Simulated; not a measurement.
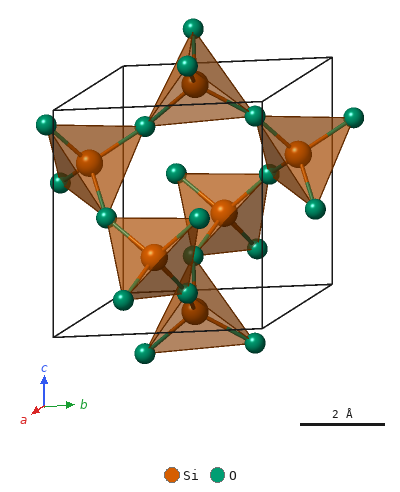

The input geometry (polyhedral view of the cell of the calculation, seen slightly off an axis; polyhedra are completed across the faces of the cell). An atom can appear more than once, as a periodic image.

# Geometry relaxation of SiO$_{2}$ (part 1 of 2)

System: SiO$_{2}$ (P3₂21, 9 atoms in the cell).
Method: DFT, PBE, plane waves, PAW, no spin polarisation.

The structure derives from a Materials Project entry.

## Input
```yaml
crystal:
  lattice:
    - [5.1215088418, 0.0, 0.0]
    - [-2.5607544209, 4.4353567627, 0.0]
    - [0.0, 0.0, 5.6073584823]
  atoms:
    - { symbol: Si, position: [0.0, 0.4833006632, 0.3333333333] }
    - { symbol: Si, position: [0.5166993368, 0.5166993368, 0.0] }
    - { symbol: Si, position: [0.4833006632, 0.0, 0.6666666667] }
    - { symbol: O, position: [0.1733571024, 0.7570414012, 0.528137374] }
    - { symbol: O, position: [0.5836842989, 0.8266428976, 0.8614707073] }
    - { symbol: O, position: [0.2429585988, 0.4163157011, 0.1948040406] }
    - { symbol: O, position: [0.4163157011, 0.2429585988, 0.8051959594] }
    - { symbol: O, position: [0.8266428976, 0.5836842989, 0.1385292927] }
    - { symbol: O, position: [0.7570414012, 0.1733571024, 0.471862626] }
basis:
  ecutwfc: 420
  ecutrho_ratio: 12
kpoints:
  mp_grid: { grid: [6, 6, 4] }
hamiltonian:
  xc: pbe
scf:
  occupations: { method: gaussian, width: 0.02 }
  convergence: { dr2_threshold: 0.0001 }
  mixing: { algorithm: anderson, beta: 0.05, ndim: 4 }
output:
  forces: true
  eigenvalues: true
  stress: true
relax:
  adjacent_minimum: "off"
  f_tol: 0.01
  max_steps: 30
  cell: { stress_tol: 0.1, fix: [volume] }
```

Command:
```bash
dft run input.yaml --threads 2 --pin off --max-ram 5120MiB --backend cpu --events-out ev --progress --plain --runs-dir out
```

## The program's output
```
Warning: scf.convergence.dr2_threshold = 1e-4 eV is looser than this run's default, which is 1e-7 eV or tighter. The error in the forces grows as the threshold's square root, so leave the key out unless less accurate forces are enough
Warning: relax.cell: scf.convergence.dr2_threshold = 1e-4 eV is looser than the 3.6e-9 eV advised for a relaxation that steers and ends on the stress (1e-10 eV for each atom of the cell: 9, times the square of relax.cell.stress_tol = 0.1 GPa over its default 0.05). What an SCF threshold leaves in a stress goes as its square root, and in the free energy as the threshold itself, and one threshold admits the most on a small cell: of the crystals measured, under no hybrid functional and no lock of the moments, on runs that ended without the residual-converged pass, on stresses that held no estimate of that error, the worst erred by over 100 MPa in a component at 1e-7 eV an atom and by under 5 at 1e-10. Set scf.convergence.dr2_threshold to 3.6e-9 eV or tighter. The threshold is an SCF's pass mark: one that does not reach it within its budget of iterations ends unconverged, or closes short of it on a stop that the run arms, and scf.convergence.dr2_threshold's page says what that costs each kind of run
The last accepted step is kept in [file] (removed where the run ends without a failure and the disk answers)
Engine: dft, aarch64-unknown-linux-gnu
Pseudopotentials: kind: paw
Pseudopotential: Si, paw, valence charge 4, recommended cutoff 420 eV (normal), Si.paw
Pseudopotential: O, paw, valence charge 6, recommended cutoff 420 eV (normal), O.paw
Functional definition: PBE
  parameter kappa = 0.804
  parameter beta = 0.06672455060314922
  exchange = pbe_x(kappa = kappa, mu = beta*pi^2/3)
  correlation = pbe_c(beta = beta)
Crystal: 9 atoms, lattice volume = 127.375 Å³
Basis set: ecut = 420 eV, 2557 PW (Γ), exchange–correlation on 120×120×144 points (8 copies of the dense FFT grid, shifted against one another)
Bands: 33, of which v1, the nominal top of the filled ones, is band 24 counted from 1 (23 counted from 0)
Symmetry: 6 space group operations
Space group: P3221 (ITA 154), of the structure as read, at distance tolerance 5.0e-5 Å
k-points: 24 of 144 (time reversal used)
Non-local potential: Si, projectors of the file, l = 0: 2, l = 1: 2, l = 2: 2
Non-local potential: O, projectors of the file, l = 0: 2, l = 1: 2, l = 2: 1
PAW form: soft (Blöchl's): semilocal exchange-correlation on the pseudo side does not see the compensation charge
PAW one-centre angular grid: Si, 110 points (default); XC on 64 Gauss nodes
PAW one-centre angular grid: O, 110 points (default); XC on 64 Gauss nodes
Initial density: superposition of atomic densities (neutral atoms: chi_scale 0, normalization atom), corrected by the library's trained network
Initial wavefunctions: pseudopotential atomic-orbital guess
Functional: x = pbe(κ = 0.804, μ = 0.2195149727645171), c = pbe(β = 0.06672455060314922)
SCF iter   1: F=—  HF=-5322.138941 eV  |F-HF|=—  |Δ(HF+E_count)|=         —  Δρ=1.70e-3  dr2=2.15e-3  ethr=1.77e-3  ⟨swp⟩=7.1  Hψ=4213  notcnv=0  defer=3
preconditioner: auto → Resta (q_TF=auto, 2.319 Å⁻¹)  ε∞=3.0  [insulator: Δε(μ)=5.369 eV  Ē_g=16.285 eV  σ=0.020 eV  W_gap=1.00  n_scr=22 (ndim 4)  ℏωp=22.8 eV  f_vac=0.185  D(μ)=0.00/eV (n_scr^D=0)  ε∞_Penn≈3.0]
SCF iter   2: F=—  HF=-5322.140857 eV  |F-HF|=—  |Δ(HF+E_count)|=   1.92e-3  Δρ=1.54e-3  dr2=1.83e-3  ethr=4.48e-6  ⟨swp⟩=3.2  Hψ=1992  notcnv=0  defer=47  κ⁻¹=1.0e0(r=1)
SCF iter   3: F=—  HF=-5322.140905 eV  |F-HF|=—  |Δ(HF+E_count)|=   4.77e-5  Δρ=1.22e-3  dr2=1.09e-3  ethr=3.80e-6  ⟨swp⟩=1.0  Hψ=744  notcnv=0  defer=47  κ⁻¹=7.7e-2(r=2)
SCF iter   4: F=—  HF=-5322.141241 eV  |F-HF|=—  |Δ(HF+E_count)|=   3.37e-4  Δρ=5.35e-4  dr2=1.58e-4  ethr=2.28e-6  ⟨swp⟩=2.0  Hψ=1316  notcnv=0  defer=47  κ⁻¹=8.4e-6(r=3)
SCF iter   5: F=—  HF=-5322.141468 eV  |F-HF|=—  |Δ(HF+E_count)|=   2.27e-4  Δρ=3.61e-4  dr2=9.44e-5  ethr=3.30e-7  ⟨swp⟩=2.0  Hψ=1181  notcnv=0  defer=47  κ⁻¹=2.5e-6(r=3)
SCF iter   6: F=-5322.141471 eV  HF=-5322.141470 eV  |F-HF|=6.12e-7  |Δ(HF+E_count)|=   2.54e-6  Δρ=1.30e-4  dr2=1.81e-5  ethr=1.97e-7  ⟨swp⟩=10.8  Hψ=3746  notcnv=0
SCF 1 converged in 6 iterations: F = -5322.141471 eV  dr2 = 1.81e-5
  greatest PAW one-centre occupation: 0.858 electrons in one spin orbital (limit 2), on the O atom at site 8 (counted from 0), in its partial waves of l = 0
relax step   1: F+E_penalty+E_count = -5322.14147110 eV  Δ(F+E_penalty+E_count) = +0.000e0 eV  max|allowed force component| = 2.128e-1 eV/Å  Δτ_max = 0.0000 Å  P = -5.490 GPa  Ω = 127.375 Å³  fix = [volume]  reactions: volume -5.490 GPa  (6 SCF iters, accepted)
Initial density: handed on by an earlier stage of this run
Initial wavefunctions: those handed on with the density
iter 1 solved again at ethr=2.52e-6 eV; its pass at ethr=3.10e-3 eV (dr2=1.21e-3 eV) is discarded
SCF iter   1: F=—  HF=-5322.150122 eV  |F-HF|=—  |Δ(HF+E_count)|=         —  Δρ=1.25e-3  dr2=1.24e-3  ethr=2.52e-6  ⟨swp⟩=3.0  Hψ=4204  notcnv=0
preconditioner: auto → Resta (q_TF=auto, 2.319 Å⁻¹)  ε∞=3.0  [insulator: Δε(μ)=5.398 eV  Ē_g=16.321 eV  σ=0.020 eV  W_gap=1.00  n_scr=22 (ndim 4)  ℏωp=22.8 eV  f_vac=0.184  D(μ)=0.00/eV (n_scr^D=0)  ε∞_Penn≈3.0]
SCF iter   2: F=—  HF=-5322.150083 eV  |F-HF|=—  |Δ(HF+E_count)|=   3.88e-5  Δρ=1.19e-3  dr2=1.11e-3  ethr=2.52e-6  ⟨swp⟩=1.0  Hψ=792  notcnv=0  κ⁻¹=1.0e0(r=1)
SCF iter   3: F=—  HF=-5322.149770 eV  |F-HF|=—  |Δ(HF+E_count)|=   3.13e-4  Δρ=3.50e-4  dr2=8.51e-5  ethr=2.32e-6  ⟨swp⟩=2.0  Hψ=1228  notcnv=0  κ⁻¹=5.7e-6(r=2)
SCF iter   4: F=-5322.149748 eV  HF=-5322.149762 eV  |F-HF|=1.40e-5  |Δ(HF+E_count)|=   7.44e-6  Δρ=2.83e-4  dr2=5.60e-5  ethr=1.77e-7  ⟨swp⟩=7.4  Hψ=3547  notcnv=0
SCF 2 converged in 4 iterations: F = -5322.149748 eV  dr2 = 5.60e-5
relax step   2: F+E_penalty+E_count = -5322.14974830 eV  Δ(F+E_penalty+E_count) = -8.277e-3 eV  max|allowed force component| = 1.648e-1 eV/Å  Δτ_max = 0.0076 Å  P = -5.109 GPa  Ω = 127.375 Å³  energy of the carried Pulay correction = +3.637e-15 eV  fix = [volume]  reactions: volume -5.109 GPa  (4 SCF iters, accepted)
Basis set: ecut = 420 eV, 2545 PW (Γ), exchange–correlation on 120×120×144 points (8 copies of the dense FFT grid, shifted against one another)
iter 1 solved again at ethr=7.72e-5 eV; its pass at ethr=3.10e-3 eV (dr2=3.71e-2 eV) is discarded
SCF iter   1: F=—  HF=-5322.168932 eV  |F-HF|=—  |Δ(HF+E_count)|=         —  Δρ=6.55e-3  dr2=3.90e-2  ethr=7.72e-5  ⟨swp⟩=3.4  Hψ=4146  notcnv=0
preconditioner: auto → Resta (q_TF=auto, 2.319 Å⁻¹)  ε∞=2.9  [insulator: Δε(μ)=5.482 eV  Ē_g=16.457 eV  σ=0.020 eV  W_gap=1.00  n_scr=22 (ndim 4)  ℏωp=22.8 eV  f_vac=0.190  D(μ)=0.00/eV (n_scr^D=0)  ε∞_Penn≈2.9]
SCF iter   2: F=—  HF=-5322.167383 eV  |F-HF|=—  |Δ(HF+E_count)|=   1.55e-3  Δρ=6.17e-3  dr2=3.49e-2  ethr=7.72e-5  ⟨swp⟩=1.0  Hψ=792  notcnv=0  κ⁻¹=1.0e0(r=1)
SCF iter   3: F=—  HF=-5322.155548 eV  |F-HF|=—  |Δ(HF+E_count)|=   1.18e-2  Δρ=2.03e-3  dr2=3.27e-3  ethr=7.26e-5  ⟨swp⟩=3.2  Hψ=1591  notcnv=0  κ⁻¹=1.4e-5(r=2)
SCF iter   4: F=—  HF=-5322.155265 eV  |F-HF|=—  |Δ(HF+E_count)|=   2.82e-4  Δρ=1.62e-3  dr2=2.12e-3  ethr=6.81e-6  ⟨swp⟩=1.0  Hψ=792  notcnv=0  κ⁻¹=6.0e-6(r=3)
SCF iter   5: F=—  HF=-5322.154950 eV  |F-HF|=—  |Δ(HF+E_count)|=   3.16e-4  Δρ=5.94e-4  dr2=2.34e-4  ethr=4.42e-6  ⟨swp⟩=2.0  Hψ=1284  notcnv=0  κ⁻¹=2.1e-6(r=3)
SCF iter   6: F=—  HF=-5322.154906 eV  |F-HF|=—  |Δ(HF+E_count)|=   4.34e-5  Δρ=5.08e-4  dr2=1.60e-4  ethr=4.88e-7  ⟨swp⟩=2.0  Hψ=1234  notcnv=0  κ⁻¹=6.1e-4(r=3)
SCF iter   7: F=-5322.154941 eV  HF=-5322.154936 eV  |F-HF|=5.30e-6  |Δ(HF+E_count)|=   2.96e-5  Δρ=1.03e-4  dr2=5.45e-6  ethr=2.08e-7  ⟨swp⟩=5.0  Hψ=3858  notcnv=0
SCF 3 converged in 7 iterations: F = -5322.154941 eV  dr2 = 5.45e-6
  greatest PAW one-centre occupation: 0.859 electrons in one spin orbital (limit 2), on the O atom at site 8 (counted from 0), in its partial waves of l = 0
relax step   3: F+E_penalty+E_count = -5322.15494120 eV  Δ(F+E_penalty+E_count) = -5.193e-3 eV  max|allowed force component| = 4.809e-1 eV/Å  Δτ_max = 0.0404 Å  P = -2.988 GPa  Ω = 127.375 Å³  energy of the carried Pulay correction = -2.910e-16 eV  fix = [volume]  reactions: volume -2.988 GPa  (7 SCF iters, accepted)
iter 1 solved again at ethr=6.62e-5 eV; its pass at ethr=3.10e-3 eV (dr2=3.18e-2 eV) is discarded
SCF iter   1: F=—  HF=-5322.174174 eV  |F-HF|=—  |Δ(HF+E_count)|=         —  Δρ=5.70e-3  dr2=3.32e-2  ethr=6.62e-5  ⟨swp⟩=3.3  Hψ=4036  notcnv=0
preconditioner: auto → Resta (q_TF=auto, 2.319 Å⁻¹)  ε∞=2.9  [insulator: Δε(μ)=5.500 eV  Ē_g=16.486 eV  σ=0.020 eV  W_gap=1.00  n_scr=22 (ndim 4)  ℏωp=22.8 eV  f_vac=0.194  D(μ)=0.00/eV (n_scr^D=0)  ε∞_Penn≈2.9]
SCF iter   2: F=—  HF=-5322.172737 eV  |F-HF|=—  |Δ(HF+E_count)|=   1.44e-3  Δρ=5.40e-3  dr2=2.98e-2  ethr=6.62e-5  ⟨swp⟩=1.0  Hψ=792  notcnv=0  κ⁻¹=1.0e0(r=1)
SCF iter   3: F=—  HF=-5322.161071 eV  |F-HF|=—  |Δ(HF+E_count)|=   1.17e-2  Δρ=1.37e-3  dr2=1.09e-3  ethr=6.22e-5  ⟨swp⟩=3.1  Hψ=1707  notcnv=0  κ⁻¹=4.3e-6(r=2)
SCF iter   4: F=—  HF=-5322.161018 eV  |F-HF|=—  |Δ(HF+E_count)|=   5.23e-5  Δρ=1.13e-3  dr2=9.35e-4  ethr=2.27e-6  ⟨swp⟩=2.6  Hψ=1455  notcnv=0  κ⁻¹=2.8e-6(r=3)
SCF iter   5: F=—  HF=-5322.160903 eV  |F-HF|=—  |Δ(HF+E_count)|=   1.16e-4  Δρ=4.75e-4  dr2=1.24e-4  ethr=1.95e-6  ⟨swp⟩=2.9  Hψ=1426  notcnv=0  κ⁻¹=5.3e-6(r=3)
SCF iter   6: F=—  HF=-5322.160907 eV  |F-HF|=—  |Δ(HF+E_count)|=   4.03e-6  Δρ=4.79e-4  dr2=1.24e-4  ethr=2.58e-7  ⟨swp⟩=1.0  Hψ=792  notcnv=0  κ⁻¹=2.6e-5(r=3)
SCF iter   7: F=-5322.160924 eV  HF=-5322.160922 eV  |F-HF|=2.45e-6  |Δ(HF+E_count)|=   1.50e-5  Δρ=7.87e-5  dr2=2.88e-6  ethr=2.08e-7  ⟨swp⟩=4.5  Hψ=3788  notcnv=0
SCF 4 converged in 7 iterations: F = -5322.160924 eV  dr2 = 2.88e-6
relax step   4: F+E_penalty+E_count = -5322.16092433 eV  Δ(F+E_penalty+E_count) = -5.983e-3 eV  max|allowed force component| = 2.843e-1 eV/Å  Δτ_max = 0.0258 Å  P = -2.212 GPa  Ω = 127.375 Å³  fix = [volume]  reactions: volume -2.212 GPa  (7 SCF iters, accepted)
iter 1 solved again at ethr=1.15e-4 eV; its pass at ethr=3.10e-3 eV (dr2=5.54e-2 eV) is discarded
SCF iter   1: F=—  HF=-5322.205804 eV  |F-HF|=—  |Δ(HF+E_count)|=         —  Δρ=7.85e-3  dr2=5.81e-2  ethr=1.15e-4  ⟨swp⟩=2.6  Hψ=4101  notcnv=0
preconditioner: auto → Resta (q_TF=auto, 2.319 Å⁻¹)  ε∞=2.9  [insulator: Δε(μ)=5.490 eV  Ē_g=16.486 eV  σ=0.020 eV  W_gap=1.00  n_scr=22 (ndim 4)  ℏωp=22.8 eV  f_vac=0.195  D(μ)=0.00/eV (n_scr^D=0)  ε∞_Penn≈2.9]
SCF iter   2: F=—  HF=-5322.203783 eV  |F-HF|=—  |Δ(HF+E_count)|=   2.02e-3  Δρ=7.47e-3  dr2=5.27e-2  ethr=1.15e-4  ⟨swp⟩=1.0  Hψ=792  notcnv=0  κ⁻¹=1.0e0(r=1)
SCF iter   3: F=—  HF=-5322.185507 eV  |F-HF|=—  |Δ(HF+E_count)|=   1.83e-2  Δρ=1.90e-3  dr2=1.76e-3  ethr=1.10e-4  ⟨swp⟩=3.0  Hψ=1575  notcnv=0  κ⁻¹=4.2e-6(r=2)
SCF iter   4: F=—  HF=-5322.185307 eV  |F-HF|=—  |Δ(HF+E_count)|=   2.00e-4  Δρ=1.65e-3  dr2=1.47e-3  ethr=3.66e-6  ⟨swp⟩=2.0  Hψ=1359  notcnv=0  κ⁻¹=3.8e-6(r=3)
SCF iter   5: F=—  HF=-5322.185434 eV  |F-HF|=—  |Δ(HF+E_count)|=   1.27e-4  Δρ=5.24e-4  dr2=1.94e-4  ethr=3.06e-6  ⟨swp⟩=2.7  Hψ=1374  notcnv=0  κ⁻¹=2.1e-6(r=3)
SCF iter   6: F=—  HF=-5322.185410 eV  |F-HF|=—  |Δ(HF+E_count)|=   2.41e-5  Δρ=4.55e-4  dr2=1.58e-4  ethr=4.04e-7  ⟨swp⟩=1.0  Hψ=792  notcnv=0  κ⁻¹=8.9e-5(r=3)
SCF iter   7: F=-5322.185437 eV  HF=-5322.185430 eV  |F-HF|=6.73e-6  |Δ(HF+E_count)|=   2.03e-5  Δρ=1.40e-4  dr2=1.32e-5  ethr=2.08e-7  ⟨swp⟩=5.5  Hψ=4193  notcnv=0
SCF 5 converged in 7 iterations: F = -5322.185437 eV  dr2 = 1.32e-5
relax step   5: F+E_penalty+E_count = -5322.18543690 eV  Δ(F+E_penalty+E_count) = -2.451e-2 eV  max|allowed force component| = 2.360e-2 eV/Å  Δτ_max = 0.0596 Å  P = -2.120 GPa  Ω = 127.375 Å³  energy of the carried Pulay correction = +1.455e-16 eV  fix = [volume]  reactions: volume -2.120 GPa  (7 SCF iters, accepted)
iter 1 solved again at ethr=3.65e-5 eV; its pass at ethr=3.10e-3 eV (dr2=1.75e-2 eV) is discarded
SCF iter   1: F=—  HF=-5322.192718 eV  |F-HF|=—  |Δ(HF+E_count)|=         —  Δρ=4.56e-3  dr2=1.82e-2  ethr=3.65e-5  ⟨swp⟩=3.2  Hψ=4310  notcnv=0
preconditioner: auto → Resta (q_TF=auto, 2.319 Å⁻¹)  ε∞=2.9  [insulator: Δε(μ)=5.493 eV  Ē_g=16.497 eV  σ=0.020 eV  W_gap=1.00  n_scr=22 (ndim 4)  ℏωp=22.8 eV  f_vac=0.196  D(μ)=0.00/eV (n_scr^D=0)  ε∞_Penn≈2.9]
SCF iter   2: F=—  HF=-5322.192138 eV  |F-HF|=—  |Δ(HF+E_count)|=   5.80e-4  Δρ=4.34e-3  dr2=1.65e-2  ethr=3.65e-5  ⟨swp⟩=1.0  Hψ=792  notcnv=0  κ⁻¹=1.0e0(r=1)
SCF iter   3: F=—  HF=-5322.187008 eV  |F-HF|=—  |Δ(HF+E_count)|=   5.13e-3  Δρ=1.12e-3  dr2=6.09e-4  ethr=3.43e-5  ⟨swp⟩=2.4  Hψ=1409  notcnv=0  κ⁻¹=4.7e-6(r=2)
SCF iter   4: F=—  HF=-5322.186987 eV  |F-HF|=—  |Δ(HF+E_count)|=   2.08e-5  Δρ=9.69e-4  dr2=4.70e-4  ethr=1.27e-6  ⟨swp⟩=1.0  Hψ=792  notcnv=0  κ⁻¹=3.7e-6(r=3)
SCF iter   5: F=-5322.187050 eV  HF=-5322.187039 eV  |F-HF|=1.18e-5  |Δ(HF+E_count)|=   5.18e-5  Δρ=3.54e-4  dr2=7.53e-5  ethr=2.08e-7  ⟨swp⟩=6.0  Hψ=4291  notcnv=0
SCF 6 converged in 5 iterations: F = -5322.187050 eV  dr2 = 7.53e-5
  greatest PAW one-centre occupation: 0.859 electrons in one spin orbital (limit 2), on the O atom at site 7 (counted from 0), in its partial waves of l = 0
relax step   6: F+E_penalty+E_count = -5322.18705035 eV  Δ(F+E_penalty+E_count) = -1.613e-3 eV  max|allowed force component| = 2.260e-3 eV/Å  Δτ_max = 0.0335 Å  P = -1.815 GPa  Ω = 127.375 Å³  energy of the carried Pulay correction = -7.274e-17 eV  fix = [volume]  reactions: volume -1.815 GPa  (5 SCF iters, accepted)
Initial wavefunctions: pseudopotential atomic-orbital guess (no wavefunctions were taken with the density)
iter 1 solved again at ethr=4.31e-7 eV; its pass at ethr=3.10e-3 eV (dr2=2.07e-4 eV) is discarded
SCF iter   1: F=—  HF=-5322.186921 eV  |F-HF|=—  |Δ(HF+E_count)|=         —  Δρ=3.54e-4  dr2=7.48e-5  ethr=4.31e-7  ⟨swp⟩=3.6  Hψ=6514  notcnv=0
preconditioner: auto → Resta (q_TF=auto, 2.319 Å⁻¹)  ε∞=2.9  [insulator: Δε(μ)=5.490 eV  Ē_g=16.493 eV  σ=0.020 eV  W_gap=1.00  n_scr=22 (ndim 4)  ℏωp=22.8 eV  f_vac=0.196  D(μ)=0.00/eV (n_scr^D=0)  ε∞_Penn≈2.9]
SCF iter   2: F=-5322.186939 eV  HF=-5322.186924 eV  |F-HF|=1.55e-5  |Δ(HF+E_count)|=   3.25e-6  Δρ=3.34e-4  dr2=6.68e-5  ethr=1.56e-7  ⟨swp⟩=6.3  Hψ=2795  notcnv=0
SCF 7 converged in 2 iterations: F = -5322.186939 eV  dr2 = 6.68e-5
relax step   7: F+E_penalty+E_count = -5322.18693945 eV  Δ(F+E_penalty+E_count) = +1.109e-4 eV  max|allowed force component| = 2.259e-3 eV/Å  Δτ_max = 0.0000 Å  P = -1.817 GPa  Ω = 127.375 Å³  fix = [volume]  reactions: volume -1.817 GPa  stress off target by 7.98e-3 GPa on what of the cell is left free  SCF on the basis re-selected at this cell (its energy is not comparable with the rows above)  (2 SCF iters)
```

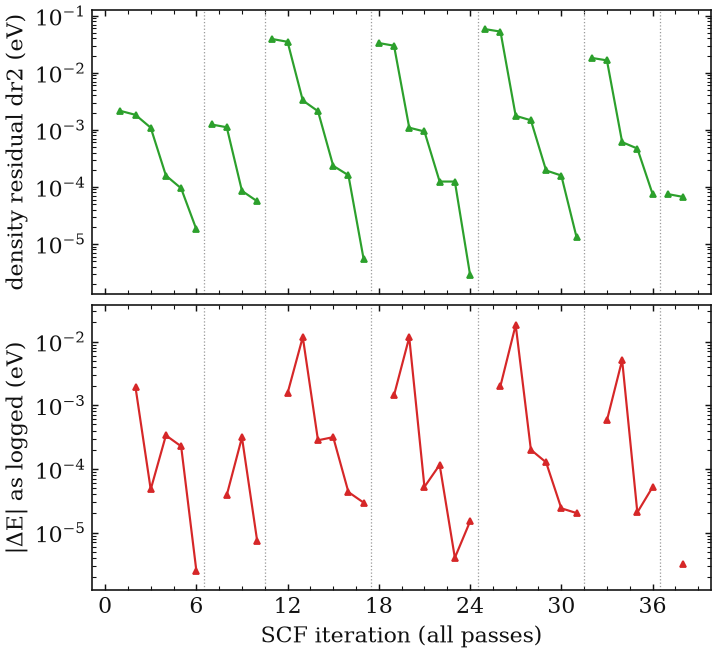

Convergence of the self-consistent field: density residual dr2 and size of the energy change against the SCF iteration. The dotted lines part the SCF passes of the relaxation: geometry steps, rejected trials and re-solves on a re-selected basis. The 7 passes take 2 to 7 iterations each, 38 in all.

The run behind this (9 atoms in its input) took 43 s (wall time) on 2 threads of Arm Neoverse V2, with a peak memory of 0.51 GiB. The host was shared, and the program was a development build.
